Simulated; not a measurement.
# AlGa₂H (triplet): correlated methods under varied settings

Aim: run AlGa₂H (triplet) at one geometry under a spread of methods and options, and see what each costs and gives.

Program: an electronic-structure code, Gaussian basis. Level of theory: the settings change from run to run. These are calculated values, not measurements.

30 further runs of the same task are left out: 15 that didn't finish, 15 set aside as unsound or not needed. Runs told in other sessions of the task aren't counted.

## Step 1: The geometry

The geometry is a PBE0/def2-TZVP stationary point (not a proven minimum) of the parent state, kept for this charge and spin. No spin-orbit coupling is included. The filled d shell of Ga may be among the frozen orbitals whatever the setting's name suggests.

4 atoms, charge 0, spin multiplicity 3.

Atoms are counted from 1 here; the program's logs count them from 0.

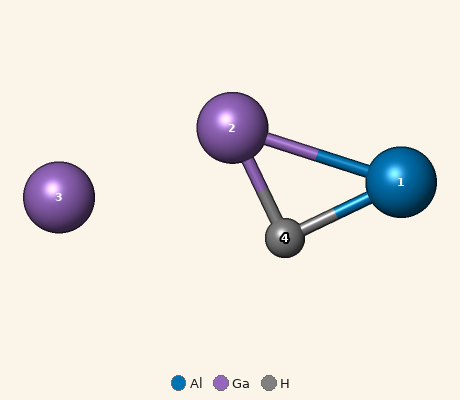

The geometry (aluminium blue, gallium purple, hydrogen grey); atoms are numbered from 1 in the order of the file.

As a file:

```
Al    0.0000    0.6005    3.1335
Ga    0.0000   -0.4944    0.7292
Ga    0.0000    0.2442   -1.9608
H     0.0000    1.2321    1.3166
```

## Step 2: BCCD(T) on ROHF/cc-pVDZ

File in.yaml:

```yaml
crystal:
  periodic: [false, false, false]
  atoms:
    - {symbol: Al, position_ang: [0.000000, 0.600508, 3.133510]}
    - {symbol: Ga, position_ang: [0.000000, -0.494389, 0.729194]}
    - {symbol: Ga, position_ang: [0.000000, 0.244191, -1.960839]}
    - {symbol: H, position_ang: [0.000000, 1.232139, 1.316644]}
basis:
  gaussian: {orbitals: cc-pVDZ}
magnetization: {spin_polarized: false, initial_magnetization: 2}
correlation: {method: bccd_t, electrons: outside_noble_gas}
scf: {lower_state_search: off}
output: {forces: true}
```

The run is started by

```bash
$ dft run in.yaml --threads 1 --pin off --events-out ev --progress --plain --max-ram 2393MiB
```

The program printed:

```text
Functional definition: HF
  name "HF"
  cite "Fock, Z. Phys. 61, 126 (1930) doi:10.1007/BF01340294"
  parent pbe
  exchange = exact_x
  correlation = 0
these checks for a lower state are left out or cut short: starts, cluster_reference, orbital_swaps, neighbouring_geometries, increment
872 factors; integrals over basis functions are off by at most 1.1e-3 eV
mean field evaluation 1: about -111262.9386 eV, gradient 8.3e0 eV
mean field evaluation 2: about -111262.9433 eV, gradient 8.3e0 eV
mean field evaluation 4: about -111263.7391 eV, gradient 1.6e0 eV
mean field evaluation 8: about -111263.8081 eV, gradient 8.6e-3 eV
mean field -111263.80815543 eV, -4088.8695323943 hartree, gradient 2.2e-6 eV, S^2 2.000000; 0 other end points of the search recorded, 0 dependent functions left out
33 core orbitals not correlated: weight in the atoms' cores, before any rotation towards them, 0.999 or more for the frozen orbitals, at most 0.001 for the correlated occupied ones
reference -111263.80815543 eV, -4088.8695323943 hartree; 6, 4 occupied and 38, 40 virtual orbitals, 872 factors
second order -4.12873024 eV of doubles, -0.07387288 eV of singles
cycle   1  -4.95952215 eV  change   -7.5e-1 eV  update   1.0e-1
cycle   2  -5.27306043 eV  change   -3.1e-1 eV  update   4.3e-2
cycle   3  -5.30987108 eV  change   -3.7e-2 eV  update   2.0e-2
cycle   4  -5.30509386 eV  change    4.8e-3 eV  update   1.1e-2
cycle   5  -5.30174205 eV  change    3.4e-3 eV  update   6.1e-3
cycle   6  -5.29823762 eV  change    3.5e-3 eV  update   3.1e-3
cycle   7  -5.29744924 eV  change    7.9e-4 eV  update   1.4e-3
cycle   8  -5.29797917 eV  change   -5.3e-4 eV  update   7.3e-4
cycle   9  -5.29805403 eV  change   -7.5e-5 eV  update   4.3e-4
cycle  10  -5.29792896 eV  change    1.3e-4 eV  update   2.3e-4
cycle  11  -5.29796321 eV  change   -3.4e-5 eV  update   1.4e-4
cycle  12  -5.29797236 eV  change   -9.2e-6 eV  update   1.1e-4
cycle  13  -5.29802901 eV  change   -5.7e-5 eV  update   7.1e-5
cycle  14  -5.29800661 eV  change    2.2e-5 eV  update   4.2e-5
cycle  15  -5.29799176 eV  change    1.5e-5 eV  update   2.2e-5
cycle  16  -5.29799406 eV  change   -2.3e-6 eV  update   1.2e-5
cycle  17  -5.29799944 eV  change   -5.4e-6 eV  update   7.9e-6
cycle  18  -5.29800425 eV  change   -4.8e-6 eV  update   5.0e-6
cycle  19  -5.29800508 eV  change   -8.3e-7 eV  update   3.3e-6
cycle  20  -5.29800409 eV  change    9.9e-7 eV  update   2.0e-6
cycle  21  -5.29800367 eV  change    4.2e-7 eV  update   1.1e-6
cycle  22  -5.29800350 eV  change    1.7e-7 eV  update   5.3e-7
cycle  23  -5.29800352 eV  change   -1.6e-8 eV  update   2.9e-7
cycle  24  -5.29800368 eV  change   -1.7e-7 eV  update   1.6e-7
cycle  25  -5.29800369 eV  change   -4.5e-9 eV  update   8.8e-8
perturbative correction -0.27831907 eV, -0.0102280373 hartree
the calculation of the forces begins
mean field evaluation 16: about -111263.8082 eV, gradient 2.2e-6 eV
Total energy: -111269.38447819 eV, -4089.0744584760 hartree
Atom 0 at     0.000000     0.600508     3.133510 Å, force     0.000000     0.029728    -0.304070 eV/Å
Atom 1 at     0.000000    -0.494389     0.729194 Å, force    -0.000000    -0.004375    -0.382395 eV/Å
Atom 2 at     0.000000     0.244191    -1.960839 Å, force     0.000000    -0.099524     0.475235 eV/Å
Atom 3 at     0.000000     1.232139     1.316644 Å, force     0.000000     0.074171     0.211230 eV/Å
Dipole moment:    -0.000000     0.117235    -0.372468 e Å
Checks for a lower state left out: starts, cluster_reference, orbital_swaps, neighbouring_geometries, increment
```

It took 16 s on 1 thread of Arm Neoverse V1, shared host; peak memory 0.33 GiB.

From the report: correlation -5.5763 eV; largest double amplitude 0.07.

## Step 3: MP2 on ROHF/STO-3G

Changes to in.yaml since step 2:

```diff
@@ -8,6 +8,4 @@
 basis:
-  gaussian: {orbitals: cc-pVDZ}
+  gaussian: {orbitals: STO-3G}
 magnetization: {spin_polarized: false, initial_magnetization: 2}
-correlation: {method: bccd_t, electrons: outside_noble_gas}
-scf: {lower_state_search: off}
-output: {forces: true}
+correlation: {method: mp2, electrons: all}
```

The command is unchanged.

The program printed:

```text
Functional definition: HF
  name "HF"
  cite "Fock, Z. Phys. 61, 126 (1930) doi:10.1007/BF01340294"
  parent pbe
  exchange = exact_x
  correlation = 0
452 factors; integrals over basis functions are off by at most 1.1e-4 eV
mean field evaluation 1: about -109962.2516 eV, gradient 1.1e1 eV
mean field evaluation 2: about -109962.2632 eV, gradient 1.1e1 eV
mean field evaluation 4: about -109965.3930 eV, gradient 9.9e0 eV
mean field evaluation 8: about -109967.4496 eV, gradient 1.7e1 eV
mean field evaluation 16: about -109971.1929 eV, gradient 1.9e-1 eV
mean field evaluation 32: about -109971.1970 eV, gradient 6.6e-3 eV
mean field evaluation 64: about -109962.5850 eV, gradient 3.4e1 eV
mean field evaluation 96: about -109970.2712 eV, gradient 5.8e-1 eV
mean field evaluation 128: about -109974.4282 eV, gradient 1.6e-3 eV
mean field evaluation 160: about -109974.4289 eV, gradient 4.2e-2 eV
mean field evaluation 192: about -109974.4296 eV, gradient 4.5e-2 eV
mean field evaluation 224: about -109970.6903 eV, gradient 1.0e-2 eV
mean field evaluation 256: about -109974.4206 eV, gradient 8.5e-1 eV
mean field evaluation 288: about -109974.4354 eV, gradient 1.6e-2 eV
mean field evaluation 320: about -109971.1864 eV, gradient 7.2e-2 eV
mean field evaluation 352: about -109974.4366 eV, gradient 7.8e-3 eV
mean field evaluation 384: about -109963.6233 eV, gradient 3.5e1 eV
mean field evaluation 416: about -109973.9553 eV, gradient 4.5e0 eV
mean field evaluation 448: about -109974.4004 eV, gradient 1.9e-1 eV
mean field evaluation 480: about -109974.4367 eV, gradient 1.4e-3 eV
mean field -109974.43670406 eV, -4041.4860055237 hartree, gradient 8.5e-11 eV, S^2 2.000000; 28 other end points of the search recorded, 0 dependent functions left out
mean field evaluation 512: about -109964.4713 eV, gradient 1.5e0 eV
unrestricted determinant -109975.61304823 eV, -4041.5292353745 hartree, S^2 3.0137
reference -109974.43670406 eV, -4041.4860055237 hartree; 39, 37 occupied and 7, 9 virtual orbitals, 452 factors
second order -3.34731992 eV of doubles, -0.00413662 eV of singles
Total energy: -109977.78816060 eV, -4041.6091692799 hartree
```

It took 55 s on 1 thread of Arm Neoverse V1, shared host.

## Step 4: BCCD(T)/cc-pVDZ

Changes to in.yaml since step 3:

```diff
@@ -8,4 +8,5 @@
 basis:
-  gaussian: {orbitals: STO-3G}
-magnetization: {spin_polarized: false, initial_magnetization: 2}
-correlation: {method: mp2, electrons: all}
+  gaussian: {orbitals: cc-pVDZ}
+magnetization: {spin_polarized: true, initial_magnetization: 2}
+hamiltonian: {xc: {name: r2SCAN}}
+correlation: {method: bccd_t, electrons: outside_noble_gas}
```

The command is unchanged.

The program printed:

```text
Functional definition: r2SCAN
  name "r2SCAN"
  cite "Furness, Kaplan, Ning, Perdew & Sun, J. Phys. Chem. Lett. 11, 8208 (2020) doi:10.1021/acs.jpclett.0c02405"
  cite "Furness, Kaplan, Ning, Perdew & Sun, J. Phys. Chem. Lett. 11, 9248 (2020) doi:10.1021/acs.jpclett.0c03077"
  parent r2scan
  parameter k0 = 0.174
  parameter k1 = 0.065
  parameter a1 = 4.9479
  exchange = r2scan_x(k0 = k0, k1 = k1, a1 = a1)
  correlation = r2scan_c
872 factors; integrals over basis functions are off by at most 1.1e-3 eV
mean field evaluation 1: about -111362.6139 eV, gradient 1.2e1 eV
mean field evaluation 2: about -111362.6092 eV, gradient 1.2e1 eV
mean field evaluation 4: about -111363.5207 eV, gradient 6.5e0 eV
mean field evaluation 8: about -111364.1644 eV, gradient 1.6e-1 eV
mean field evaluation 16: about -111364.1650 eV, gradient 1.2e-3 eV
mean field evaluation 32: about -111363.0985 eV, gradient 2.0e0 eV
mean field evaluation 64: about -111364.1650 eV, gradient 2.6e-6 eV
mean field evaluation 96: about -111363.2488 eV, gradient 3.0e-2 eV
mean field evaluation 128: about -111359.9443 eV, gradient 9.3e0 eV
mean field -111364.16495727 eV, -4092.5575768374 hartree, gradient 7.5e-6 eV, S^2 2.021371; 12 other end points of the search recorded, 0 dependent functions left out
33 core orbitals not correlated: weight in the atoms' cores, before any rotation towards them, 0.999 or more for the frozen orbitals, at most 0.001 for the correlated occupied ones
reference -111262.98806075 eV, -4088.8393944705 hartree; 6, 4 occupied and 38, 40 virtual orbitals, 872 factors
second order -4.37252634 eV of doubles, -0.30725048 eV of singles
cycle   1  -5.22424645 eV  change   -5.5e-1 eV  update   9.9e-2
cycle   2  -5.46568570 eV  change   -2.4e-1 eV  update   3.9e-2
cycle   3  -5.55177889 eV  change   -8.6e-2 eV  update   1.9e-2
cycle   4  -5.55867070 eV  change   -6.9e-3 eV  update   8.8e-3
cycle   5  -5.56011855 eV  change   -1.4e-3 eV  update   4.9e-3
cycle   6  -5.55955331 eV  change    5.7e-4 eV  update   2.8e-3
cycle   7  -5.55939096 eV  change    1.6e-4 eV  update   1.4e-3
cycle   8  -5.55959128 eV  change   -2.0e-4 eV  update   8.1e-4
cycle   9  -5.55977831 eV  change   -1.9e-4 eV  update   4.7e-4
cycle  10  -5.55963838 eV  change    1.4e-4 eV  update   2.8e-4
cycle  11  -5.55968094 eV  change   -4.3e-5 eV  update   1.8e-4
cycle  12  -5.55963041 eV  change    5.1e-5 eV  update   1.3e-4
cycle  13  -5.55966293 eV  change   -3.3e-5 eV  update   8.3e-5
cycle  14  -5.55966030 eV  change    2.6e-6 eV  update   4.9e-5
cycle  15  -5.55965096 eV  change    9.3e-6 eV  update   2.5e-5
cycle  16  -5.55964626 eV  change    4.7e-6 eV  update   1.3e-5
cycle  17  -5.55964174 eV  change    4.5e-6 eV  update   8.5e-6
perturbative correction -0.27585814 eV, -0.0101375998 hartree
Total energy: -111268.82356063 eV, -4089.0538451358 hartree
```

Run time: 71 s. Hardware: 1 thread of Arm Neoverse V1, shared host.

From the report: ⟨S²⟩ of the determinant 2.021 (pure triplet: 2.00); correlation -5.8355 eV; largest double amplitude 0.06.

## Step 5: CCSD(T) on UHF/cc-pVDZ

Changes to in.yaml since step 4:

```diff
@@ -8,5 +8,5 @@
 basis:
-  gaussian: {orbitals: cc-pVDZ}
+  gaussian: {orbitals: cc-pVDZ, point_charges: [{charge: 0.50, position_ang: [3.331, -0.465, -0.657]}]}
 magnetization: {spin_polarized: true, initial_magnetization: 2}
-hamiltonian: {xc: {name: r2SCAN}}
-correlation: {method: bccd_t, electrons: outside_noble_gas}
+correlation: {method: ccsd_t, electrons: outside_noble_gas, diis_vectors: 4}
+scf: {omitted_lower_state_checks: [cluster_reference]}
```

Same command.

The program printed:

```text
Functional definition: HF
  name "HF"
  cite "Fock, Z. Phys. 61, 126 (1930) doi:10.1007/BF01340294"
  parent pbe
  exchange = exact_x
  correlation = 0
these checks for a lower state are left out or cut short: cluster_reference
872 factors; integrals over basis functions are off by at most 1.1e-3 eV
mean field evaluation 1: about -111263.2247 eV, gradient 6.8e0 eV
mean field evaluation 2: about -111263.2295 eV, gradient 6.8e0 eV
mean field evaluation 4: about -111264.1496 eV, gradient 1.5e0 eV
mean field evaluation 8: about -111264.2620 eV, gradient 2.2e-1 eV
mean field evaluation 16: about -111264.2333 eV, gradient 3.8e-1 eV
mean field evaluation 32: about -111264.2520 eV, gradient 4.5e-1 eV
mean field -111264.27069713 eV, -4088.8865304882 hartree, gradient 6.5e-6 eV, S^2 2.119713; 9 other end points of the search recorded, 0 dependent functions left out
33 core orbitals not correlated: weight in the atoms' cores, before any rotation towards them, 0.999 or more for the frozen orbitals, at most 0.001 for the correlated occupied ones
reference -111264.27069713 eV, -4088.8865304882 hartree; 6, 4 occupied and 38, 40 virtual orbitals, 872 factors
second order -3.82379285 eV of doubles, -0.00000000 eV of singles
cycle   1  -4.60037710 eV  change   -7.8e-1 eV  update   1.1e-1
cycle   2  -4.99427851 eV  change   -3.9e-1 eV  update   5.1e-2
cycle   3  -5.05027225 eV  change   -5.6e-2 eV  update   2.2e-2
cycle   4  -5.05519270 eV  change   -4.9e-3 eV  update   1.1e-2
cycle   5  -5.05888209 eV  change   -3.7e-3 eV  update   5.4e-3
cycle   6  -5.05845247 eV  change    4.3e-4 eV  update   2.6e-3
cycle   7  -5.05874229 eV  change   -2.9e-4 eV  update   1.6e-3
cycle   8  -5.05882520 eV  change   -8.3e-5 eV  update   1.0e-3
cycle   9  -5.05924873 eV  change   -4.2e-4 eV  update   5.8e-4
cycle  10  -5.05936881 eV  change   -1.2e-4 eV  update   3.1e-4
cycle  11  -5.05942353 eV  change   -5.5e-5 eV  update   1.8e-4
cycle  12  -5.05941979 eV  change    3.7e-6 eV  update   1.1e-4
cycle  13  -5.05941737 eV  change    2.4e-6 eV  update   6.0e-5
cycle  14  -5.05942179 eV  change   -4.4e-6 eV  update   3.8e-5
cycle  15  -5.05942702 eV  change   -5.2e-6 eV  update   2.5e-5
cycle  16  -5.05943025 eV  change   -3.2e-6 eV  update   1.5e-5
cycle  17  -5.05943139 eV  change   -1.1e-6 eV  update   1.1e-5
perturbative correction -0.23993549 eV, -0.0088174667 hartree
Total energy: -111269.57006402 eV, -4089.0812786292 hartree
Checks for a lower state left out: cluster_reference
```

Wall time 13 s (1 thread of Arm Neoverse V1, shared host).

From the report: ⟨S²⟩ of the determinant 2.120 (pure triplet: 2.00); correlation -5.2994 eV; T1 0.040; largest double amplitude 0.07.

## Step 6: BCCD(T) on UHF/cc-pVDZ

File in.yaml:

```yaml
crystal:
  periodic: [false, false, false]
  atoms:
    - {symbol: Al, position_ang: [0.000000, 0.600508, 3.133510]}
    - {symbol: Ga, position_ang: [0.000000, -0.494389, 0.729194]}
    - {symbol: Ga, position_ang: [0.000000, 0.244191, -1.960839]}
    - {symbol: H, position_ang: [0.000000, 1.232139, 1.316644]}
basis:
  gaussian: {orbitals: cc-pVDZ}
magnetization: {spin_polarized: true, initial_magnetization: 2}
correlation: {method: bccd_t, electrons: outside_noble_gas, diis_vectors: 1}
output: {forces: true}
```

The command is unchanged.

The program printed:

```text
Functional definition: HF
  name "HF"
  cite "Fock, Z. Phys. 61, 126 (1930) doi:10.1007/BF01340294"
  parent pbe
  exchange = exact_x
  correlation = 0
872 factors; integrals over basis functions are off by at most 1.1e-3 eV
mean field evaluation 1: about -111262.8950 eV, gradient 7.1e0 eV
mean field evaluation 2: about -111262.8998 eV, gradient 7.1e0 eV
mean field evaluation 4: about -111263.9073 eV, gradient 1.6e0 eV
mean field evaluation 8: about -111264.0329 eV, gradient 2.1e-1 eV
mean field evaluation 16: about -111263.7170 eV, gradient 3.6e0 eV
mean field evaluation 32: about -111264.0379 eV, gradient 2.3e-3 eV
mean field evaluation 64: about -111263.8929 eV, gradient 1.2e0 eV
mean field evaluation 96: about -111263.3874 eV, gradient 1.2e0 eV
mean field evaluation 128: about -111262.8336 eV, gradient 8.5e-1 eV
mean field evaluation 160: about -111262.5791 eV, gradient 5.2e-1 eV
mean field evaluation 192: about -111262.8113 eV, gradient 1.2e0 eV
mean field evaluation 224: about -111262.9183 eV, gradient 1.1e-1 eV
mean field evaluation 256: about -111262.1781 eV, gradient 2.3e-1 eV
mean field evaluation 288: about -111261.9179 eV, gradient 1.2e-3 eV
mean field evaluation 320: about -111262.1947 eV, gradient 2.8e0 eV
mean field -111264.03794157 eV, -4088.8779768791 hartree, gradient 2.6e-6 eV, S^2 2.122547; 18 other end points of the search recorded, 0 dependent functions left out
determinant -111264.03794157 eV, -4088.8779768791 hartree, with singles and doubles -111269.12928270 eV, -4089.0650802144 hartree
determinant -111263.46286488 eV, -4088.8568432007 hartree, with singles and doubles -111268.34267833 eV, -4089.0361730370 hartree
determinant -111262.97403873 eV, -4088.8388791707 hartree, with singles and doubles -111267.99331596 eV, -4089.0233342069 hartree
determinant -111262.90282504 eV, -4088.8362621160 hartree, with singles and doubles -111267.99755868 eV, -4089.0234901239 hartree
determinant -111262.56989058 eV, -4088.8240270004 hartree, with singles and doubles -111267.83674283 eV, -4089.0175802505 hartree
determinant -111262.18126171 eV, -4088.8097451526 hartree, with singles and doubles -111267.17868426 eV, -4088.9933970441 hartree
determinant -111261.91794033 eV, -4088.8000682704 hartree, with singles and doubles -111266.38107085 eV, -4088.9640852919 hartree
determinant -111261.20675400 eV, -4088.7739326549 hartree, with singles and doubles -111266.61921311 eV, -4088.9728368586 hartree
33 core orbitals not correlated: weight in the atoms' cores, before any rotation towards them, 0.999 or more for the frozen orbitals, at most 0.001 for the correlated occupied ones
reference -111264.03794157 eV, -4088.8779768791 hartree; 6, 4 occupied and 38, 40 virtual orbitals, 872 factors
second order -3.85866902 eV of doubles, -0.00000000 eV of singles
cycle   1  -5.08198573 eV  change    9.4e-3 eV  update   1.4e-2
cycle   2  -5.07721613 eV  change    4.8e-3 eV  update   5.9e-3
cycle   3  -5.07264746 eV  change    4.6e-3 eV  update   4.1e-3
cycle   4  -5.07277810 eV  change   -1.3e-4 eV  update   2.5e-3
cycle   5  -5.07220237 eV  change    5.8e-4 eV  update   1.6e-3
cycle   6  -5.07272254 eV  change   -5.2e-4 eV  update   1.0e-3
cycle   7  -5.07266491 eV  change    5.8e-5 eV  update   8.0e-4
cycle   8  -5.07283666 eV  change   -1.7e-4 eV  update   6.4e-4
cycle   9  -5.07277101 eV  change    6.6e-5 eV  update   5.2e-4
cycle  10  -5.07283132 eV  change   -6.0e-5 eV  update   3.9e-4
cycle  11  -5.07278648 eV  change    4.5e-5 eV  update   3.1e-4
cycle  12  -5.07280938 eV  change   -2.3e-5 eV  update   2.5e-4
cycle  13  -5.07279571 eV  change    1.4e-5 eV  update   2.2e-4
cycle  14  -5.07281129 eV  change   -1.6e-5 eV  update   1.8e-4
cycle  15  -5.07280508 eV  change    6.2e-6 eV  update   1.5e-4
cycle  16  -5.07281498 eV  change   -9.9e-6 eV  update   1.2e-4
cycle  17  -5.07281276 eV  change    2.2e-6 eV  update   1.0e-4
cycle  18  -5.07281725 eV  change   -4.5e-6 eV  update   8.4e-5
cycle  19  -5.07281707 eV  change    1.8e-7 eV  update   7.4e-5
cycle  20  -5.07282056 eV  change   -3.5e-6 eV  update   5.9e-5
cycle  21  -5.07282072 eV  change   -1.6e-7 eV  update   5.0e-5
cycle  22  -5.07282222 eV  change   -1.5e-6 eV  update   4.0e-5
cycle  23  -5.07282259 eV  change   -3.7e-7 eV  update   3.5e-5
cycle  24  -5.07282362 eV  change   -1.0e-6 eV  update   2.9e-5
cycle  25  -5.07282414 eV  change   -5.2e-7 eV  update   2.5e-5
cycle  26  -5.07282494 eV  change   -8.0e-7 eV  update   2.0e-5
cycle  27  -5.07282503 eV  change   -9.4e-8 eV  update   1.7e-5
cycle  28  -5.07282545 eV  change   -4.2e-7 eV  update   1.4e-5
cycle  29  -5.07282566 eV  change   -2.1e-7 eV  update   1.2e-5
cycle  30  -5.07282590 eV  change   -2.4e-7 eV  update   1.0e-5
cycle  31  -5.07282622 eV  change   -3.3e-7 eV  update   8.5e-6
cycle  32  -5.07282634 eV  change   -1.2e-7 eV  update   6.7e-6
cycle  33  -5.07282651 eV  change   -1.7e-7 eV  update   5.8e-6
cycle  34  -5.07282653 eV  change   -1.4e-8 eV  update   4.8e-6
cycle  35  -5.07282680 eV  change   -2.7e-7 eV  update   4.2e-6
cycle  36  -5.07282693 eV  change   -1.3e-7 eV  update   3.4e-6
cycle  37  -5.07282705 eV  change   -1.2e-7 eV  update   2.9e-6
cycle  38  -5.07282705 eV  change   -3.4e-9 eV  update   2.3e-6
cycle  39  -5.07282706 eV  change   -1.4e-8 eV  update   2.0e-6
cycle  40  -5.07282712 eV  change   -5.4e-8 eV  update   1.7e-6
cycle  41  -5.07282717 eV  change   -5.6e-8 eV  update   1.5e-6
cycle  42  -5.07282709 eV  change    8.5e-8 eV  update   1.2e-6
cycle  43  -5.07282711 eV  change   -2.0e-8 eV  update   1.0e-6
cycle  44  -5.07282723 eV  change   -1.2e-7 eV  update   8.5e-7
cycle  45  -5.07282730 eV  change   -6.6e-8 eV  update   7.4e-7
cycle  46  -5.07282728 eV  change    2.2e-8 eV  update   6.2e-7
cycle  47  -5.07282731 eV  change   -3.5e-8 eV  update   5.2e-7
cycle  48  -5.07282730 eV  change    9.7e-9 eV  update   4.3e-7
cycle  49  -5.07282729 eV  change    6.2e-9 eV  update   3.7e-7
cycle  50  -5.07282731 eV  change   -1.9e-8 eV  update   3.2e-7
cycle  51  -5.07282730 eV  change    1.9e-8 eV  update   2.7e-7
cycle  52  -5.07282733 eV  change   -3.9e-8 eV  update   2.3e-7
cycle  53  -5.07282735 eV  change   -1.5e-8 eV  update   2.0e-7
cycle  54  -5.07282731 eV  change    3.9e-8 eV  update   1.7e-7
cycle  55  -5.07282733 eV  change   -2.4e-8 eV  update   1.5e-7
cycle  56  -5.07282729 eV  change    4.4e-8 eV  update   1.4e-7
perturbative correction -0.27778047 eV, -0.0102082441 hartree
the calculation of the forces begins
Total energy: -111269.38854933 eV, -4089.0746080875 hartree
Atom 0 at     0.000000     0.600508     3.133510 Å, force     0.000000     0.030793    -0.302882 eV/Å
Atom 1 at     0.000000    -0.494389     0.729194 Å, force     0.000000    -0.005124    -0.388207 eV/Å
Atom 2 at     0.000000     0.244191    -1.960839 Å, force    -0.000000    -0.100552     0.478817 eV/Å
Atom 3 at     0.000000     1.232139     1.316644 Å, force     0.000000     0.074882     0.212272 eV/Å
Dipole moment:    -0.000000     0.117570    -0.370651 e Å
```

Run time: 72 s. Hardware: 1 thread of Arm Neoverse V1, shared host; peak memory 0.34 GiB.

From the report: ⟨S²⟩ of the determinant 2.123 (pure triplet: 2.00); correlation -5.3506 eV; largest double amplitude 0.07.

[end of part 1 of 2]
